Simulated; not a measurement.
# Cl_i (8-fold void) in SrCl2 (Fm-3m), charge +1, part 2 of 2

One charge state (+1) of a self-interstitial in SrCl2 (Fm-3m), run in a cell of 54 host atoms with 1 Cl put in.

Plane-wave PAW DFT, PBEsol; relaxation and single points of a defect supercell at fixed charge in a uniform background.

So far: Set-up; Geometry, PBEsol.

## 2. Geometry, PBEsol (continued)

Level of this step: plane-wave PAW DFT, PBEsol; relaxation of all atoms of a defect supercell at fixed charge in a uniform background.

The steps of the relaxation:

```
step  energy less that of the first step (eV)  largest force component (eV/Å)
   1                                   0.0000                          0.3891
   2                                  -0.3016                          0.2018
   3                                  -0.3655                          0.0338
   4                                  -0.3687                          0.0241
   5                                  -0.3713                          0.0189
   6                                  -0.3727                          0.0139
   7                                  -0.3729                          0.0209
   8                                  -0.3746                          0.0167
   9                                  -0.3774                          0.0258
  10                                  -0.3297                          0.2788
  11                                  -0.3826                          0.0438
  12                                  -0.3932                          0.0558
  13                                  -0.4218                          0.1370
  14                                  -0.5667                          0.3649
  15                                  -0.9073                          0.5665
  16                                  -1.2479                          0.2658
  17                                  -1.1629                          0.6601
  18                                  -1.3013                          0.0864
  19                                  -1.3070                          0.0528
  20                                  -1.3102                          0.0161
```

Relaxation steps 10, 17 were tried and not accepted.

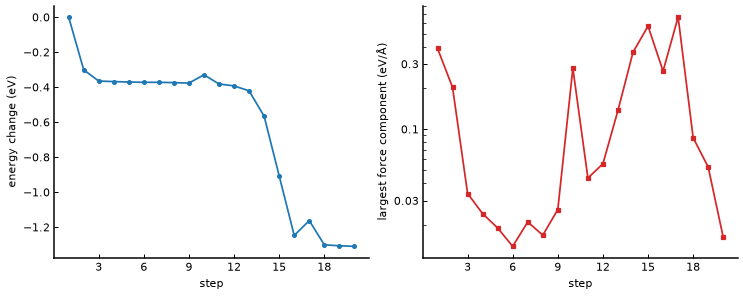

Energy and largest force along the relaxation.

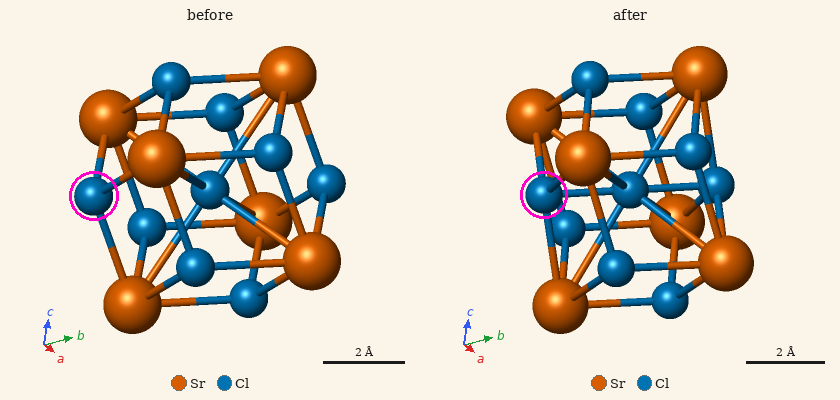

Before and after: the atoms that start within 5 Å of the centre. Cl11, which moves most, is ringed if it is among them.

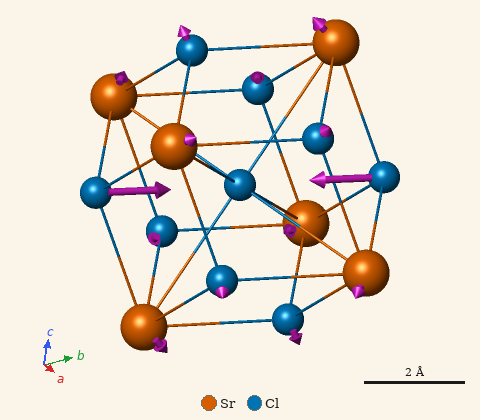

Displacements in the relaxation from the typed sites near the centre, exaggerated, the mean shift taken out; the longest in the cell stands for 0.69 Å.

The atoms that moved most (Å, from the sites as typed, ahead of the random displacement, the mean shift of all atoms taken out):

| atom | dx | dy | dz | length |
| --- | --- | --- | --- | --- |
| Cl11 | 0.395 | -0.404 | 0.403 | 0.694 |
| Cl3 | -0.393 | 0.401 | -0.404 | 0.691 |
| Cl42 | -0.101 | -0.246 | 0.024 | 0.267 |
| Cl35 | 0.101 | 0.246 | -0.023 | 0.267 |
| Cl29 | -0.264 | 0.014 | -0.018 | 0.265 |
| Cl39 | 0.263 | -0.013 | 0.018 | 0.264 |
| Cl15 | -0.026 | 0.023 | 0.260 | 0.263 |
| Cl8 | 0.026 | -0.022 | -0.259 | 0.261 |

The largest force component ends at 0.0161 eV/Å, within the tolerance of 0.02 eV/Å. The energy fell by 1.31 eV, counted from the randomly displaced start.

Neighbours of Cl55 at the end:

```
atom  distance (Å)
 Cl3         2.298
Cl11         2.299
Cl20         3.157
Cl21         3.158
Cl47         3.163
Cl48         3.168
Cl26         3.173
Cl24         3.173
```

Among the atoms that came to bonding distance: Cl3–Cl55 2.30 Å (from 2.99); Cl11–Cl55 2.30 Å (from 2.99).

## 3. Single point on the relaxed structure

The relaxed structure is kept and the sampling changed to a 2×2×2 shifted mesh. This run also reports how far each state near the gap is spread.

The sampling is now a 2×2×2 shifted mesh.

File qp1.point/input.yaml:

```yaml
crystal:
  checkpoint: "../qp1.relax_smeared.run"
  host: checkpoint
total_charge: 1
basis:
  ecutwfc: 420
  xc_grid: 2
hamiltonian:
  xc: pbesol
kpoints:
  mp_grid: { grid: [2, 2, 2], shift: [0.5, 0.5, 0.5] }
scf:
  occupations: { method: fermi_dirac, width: 0.01 }
  max_iter: 80
output:
  forces: true
  eigenvalues: true
  charged_corrections:
    epsilon: 3.02
    static_epsilon: 7.8
    defect_position: [0.25, 0.833333, 0.166667]
  eigenstates: { localisation: true }
  populations: true
  band_densities: [{ bands: [v1, v1] }, { bands: [c1, c1] }]
  write_density: true
  write_potential: true
  volumetric_format: npy
checkpoint:
  read: "../qp1.relax_smeared.run"
  write: "../qp1.point.run"
  compress: false
  write_wavefunctions: false
  write_every: 100000
```

The run is started by

```
$ dft run input.yaml --threads 4 --pin off --max-ram 7536MiB --backend cpu --events-out ev --progress --plain --runs-dir out
```

Numbers of over 12 decimals in the logs are rounded to 6 here.

What it wrote:

```text
[...]
crystal.checkpoint: the structure is that of <dir>, a `relax` run, at its step 20: its result, under pbesol at a charge of 1 e; 55 atoms read, 0 with a starting moment; crystal.structure_sha256 for this input is
[...]
Crystal: 55 atoms, lattice volume = 1483.219 Å³
Basis set: ecut = 420 eV, 29085 PW (Γ), exchange–correlation on 144×200×200 points (8 copies of the dense FFT grid, shifted against one another)
Bands: 274, of which v1, the nominal top of the filled ones, is band 219 counted from 1 (218 counted from 0)
Symmetry: 1 space group operations
[...]
k-points: 4 of 8 (time reversal used)
[...]
Stability of the state it starts from, as read at its close in the unpolarized treatment: not read negative (Ritz values of 1 − χ₀K, real part plus size of imaginary part, from 1.0 to 1.6, by its mixing steps under no symmetry)
[...]
iter 1 solved again at ethr=1.30e-7 eV; its pass at ethr=3.10e-3 eV (dr2=5.70e-4 eV) is discarded
[...]
SCF iter   4: F=-102248.280077 eV  HF=-102248.280077 eV  |F-HF|=1.04e-7  |Δ(HF+E_count)|=   4.11e-7  Δρ=1.73e-6  dr2=8.13e-8  ethr=2.28e-11  ⟨swp⟩=14.0  Hψ=9264  notcnv=0
SCF 1 converged in 4 iterations: F = -102248.280077 eV  dr2 = 8.13e-8
[...]
SCF converged after 4 iterations
Free energy (F): -102248.280077 eV
[...]
Internal energy: -102248.280077 eV  (E = F + TS)
E sigma→0 (E₀):  -102248.280077 eV
Fermi energy:    4.325137 eV
[...]
--- Forces (eV/Å), atoms counted from 1 ---
  atom   1  Sr    -0.00248314    -0.00651096     0.01153807
  atom   2  Cl     0.00214087     0.00226661     0.00258180
  atom   3  Cl     0.00042759     0.00083531     0.00197798
  [... 7 atoms left out ...]
  atom  11  Cl     0.00037891     0.00042475     0.00038030
  [... 8 atoms left out ...]
  atom  20  Cl     0.00080225    -0.00116707     0.00092027
  atom  21  Cl     0.00021720     0.00226464    -0.00097474
  [... 2 atoms left out ...]
  atom  24  Cl    -0.00565439    -0.01002036    -0.00309931
  [... 1 atom left out ...]
  atom  26  Cl     0.00482685     0.00825142     0.00137731
  [... 19 atoms left out ...]
  atom  46  Sr    -0.00402456    -0.01245723     0.00211941
  atom  47  Cl     0.00336917    -0.00245431     0.00376977
  atom  48  Cl    -0.00314162     0.00135112    -0.00896224
  [... 6 atoms left out ...]
  atom  55  Cl    -0.00447650     0.00405843     0.00306786
  max |Σ_I F_I| component: 7.89e-6 eV/Å
--- Charged-cell corrections in eV (Makov–Payne, q = +1.000 e, ε = 3.020 of the electrons, 7.800 with the ions) ---
[...]
E_corr1          = +0.586238  (monopole, q²α_M/2εL)
  F Makov-Payne    = n/a  (the rows are of the electrons' constant alone; dft place-levels tells what screens the charge)
[...]
--- Band table (eV) ---
[...]
[... further k-points left out ...]
--- Löwdin populations: 55 sites ---
  site symbol       q [e]
     0     Sr      8.3598
     1     Cl      7.7115
     2     Cl      7.3022
  [... 7 atoms left out ...]
    10     Cl      7.3037
  [... 8 atoms left out ...]
    19     Cl      7.7116
    20     Cl      7.7116
  [... 2 atoms left out ...]
    23     Cl      7.7115
  [... 1 atom left out ...]
    25     Cl      7.7115
  [... 19 atoms left out ...]
    45     Sr      8.3598
    46     Cl      7.7130
    47     Cl      7.7129
  [... 6 atoms left out ...]
    54     Cl      6.9870
  spilling = 0.008692 (of n_electrons = 438.000000)
--- Band densities, each state counted as filled ---
  window                                       electrons  max residual (eV)  cut levels
  bands: [v1, v1]                               2.000000             3.0e-9           0
  bands: [c1, c1]                               2.000000             2.2e-4           0
```

Wall time 1.9 min (4 threads of Arm Neoverse V1, shared host); peak memory 6.3 GiB; 7.6 min of CPU time.

In the SCF lines HF is the Harris–Foulkes energy and dr2 the Hartree energy of the density residual, in eV; the loop may stop once dr2 is under the threshold and the program's other checks hold. Hψ counts applications of the Hamiltonian.

Under PBEsol at a 2×2×2 shifted mesh the largest force component on this structure is 0.02 eV/Å.

From eigenstates.tsv, first k-point; energies on the run's zero. The participation number counts the atoms that a state is spread over, of 55; bands count from 0.

```
spin  band  energy (eV)  occupation  participation  largest share on  share
both   213        3.173        2.00           23.7              Cl55   0.08
both   214        3.211        2.00           30.8              Cl38   0.06
both   215        3.218        2.00           24.3               Cl8   0.08
both   216        3.269        2.00           21.6              Cl45   0.08
both   217        3.320        2.00           33.9              Cl30   0.04
both   218        3.344        2.00           32.0              Cl30   0.05
both   219        5.288        0.00            3.3              Cl55   0.40
both   220        8.976        0.00           52.1              Cl42   0.03
both   221        9.176        0.00           45.6               Sr1   0.04
both   222        9.218        0.00           47.5              Sr22   0.04
both   223        9.258        0.00           47.4              Sr22   0.04
```

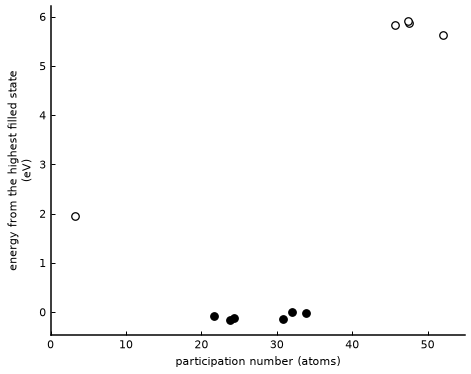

States next to the filling edge at the first k-point: energy against spread. Filled marks are occupied, open marks empty.

Under PBEsol at the first k-point of a 2×2×2 shifted mesh, the highest filled state is spread over 32 of 55 atoms, and the lowest empty one, 1.94 eV above it, is spread over 3 of 55 atoms.

Löwdin populations of the atoms near the centre, and their excess over far atoms of the same element, which can also hold differences between inequivalent host sites (the log counts sites from 0):

```
atom  distance from the centre (Å)  electrons  excess
Cl55                          0.01      6.987  -0.723
Cl11                          2.29      7.304  -0.406
 Cl3                          2.31      7.302  -0.408
Cl21                          3.15      7.712   0.001
Cl20                          3.16      7.712   0.001
Cl48                          3.16      7.713   0.003
Cl47                          3.17      7.713   0.003
Cl24                          3.17      7.711   0.001
```

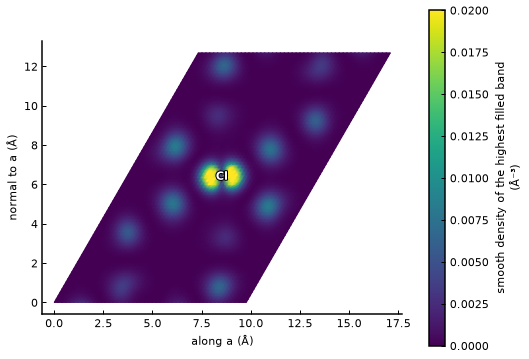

Smooth density of the highest filled band in the ac plane at fractional y = 0.833, through the centre, with atoms of Cl within 0.45 Å of it.

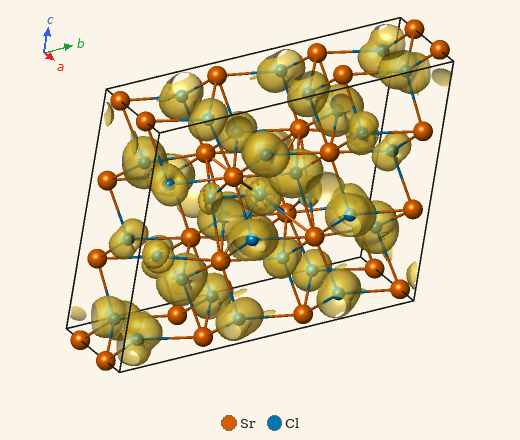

Surface of smooth density of the highest filled band = 0.0035 Å⁻³, which holds about 70 % of the integral of its size.

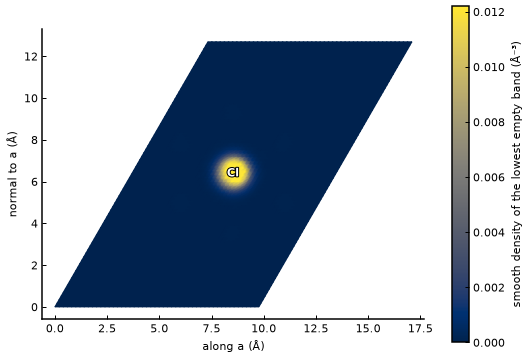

Smooth density of the lowest empty band in the ac plane at fractional y = 0.833, through the centre, with atoms of Cl within 0.45 Å of it.

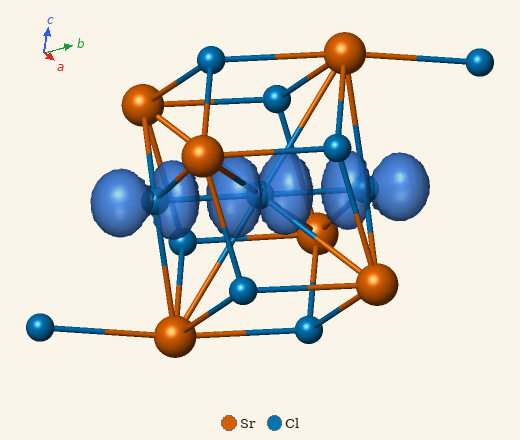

Surface of smooth density of the lowest empty band = 0.052 Å⁻³, which holds about 70 % of the integral of its size. Atoms within 5.5 Å of the centre are drawn.

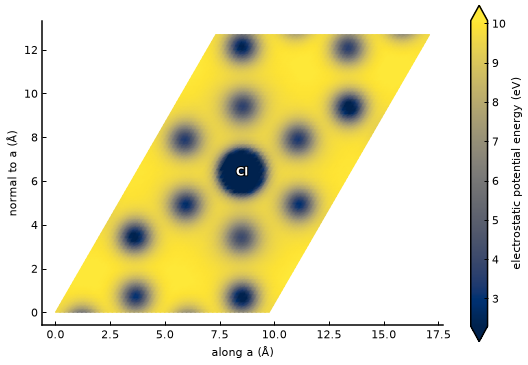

Electrostatic potential energy in the ac plane at fractional y = 0.833, through the centre, with atoms of Cl within 0.45 Å of it. With pseudopotentials it is smooth inside the atoms' cores, unlike the true potential.

From the caveats of place-levels on the PBEsol run of this state at a 2×2×2 shifted mesh, each cut to its opening words:

- charge +1: it parts from the run at its places by a charge that spreads by about 2.6 Å along one vector (2.1 Å or more is wide), by its potential at epsilon 3.02, taken [...]
- charge +1: its alignment with the host at atomic sites is doubtful: the mean over the far sites moves by +0.0706 eV from their farther parts to their nearer, more than [...]

## 4. Results

| Quantity | Value |
| --- | --- |
| charge | +1 |
| total moment | none, the run has no spin polarisation |
| energy gained in the first finished relaxation of this state as set up | 1.31 eV, from the start as set up |
| largest displacement from the places given at the start | 0.69 Å |
| neighbours of Cl55 | Cl 2.30, Cl 2.30, Cl 3.16, Cl 3.16, Cl 3.16, Cl 3.17, Cl 3.17, Cl 3.17 Å |
| highest filled state at the first k-point | spread over 32 of 55 atoms |
| lowest empty state at the first k-point | 1.94 eV above it, spread over 3 of 55 atoms |

What this shows: At charge +1 the cell relaxes by 1.31 eV from its start (a figure that depends in part on that start) in its first finished relaxation; after the last one (PBEsol) atoms stand up to 0.69 Å from the places given at the start; at the first k-point the highest filled state is spread over 32 of 55 atoms and the lowest empty one lies 1.94 eV above it. place-levels (PBEsol) holds charge +1 at 0 μB (lowest) and 2 μB (0.71 eV over the lowest), and puts (+1/0) at 0.61 eV (no change of the lowest state) above the valence top, with a gap of 5.25 eV. The energy fell by 1.310 eV from the randomly displaced start; against the sites as typed, Cl11 ends farthest off, by 0.69 Å, once the mean shift is taken out. Against a neutral run at the same places, place-levels reads the difference in charge as wide (2.61 Å where it is widest against the cell, wide from 2.07 Å); the carrier so read can be that of either run. Fixed occupations did not converge here, and a width of 0.01 eV did. What this leaves open: PBEsol makes the gap too small and tends to spread out bound carriers.

[Logs are printed without paths, hosts, clocks, repeated set-up lines and the standing remarks that a program may print on its own settings, such as how far it seeks lower states.]

[Hosts, paths, dates, database ids (printed as entryN), source tags and the programs' standing remarks are cut or masked in the printed files.]

[A defect's name tells the site on which it was built; relaxed atoms can leave that site.]

[For some hosts the program warned that the k-mesh of the response run may be too coarse for force constants and the static dielectric constant; such warnings are not shown here.]
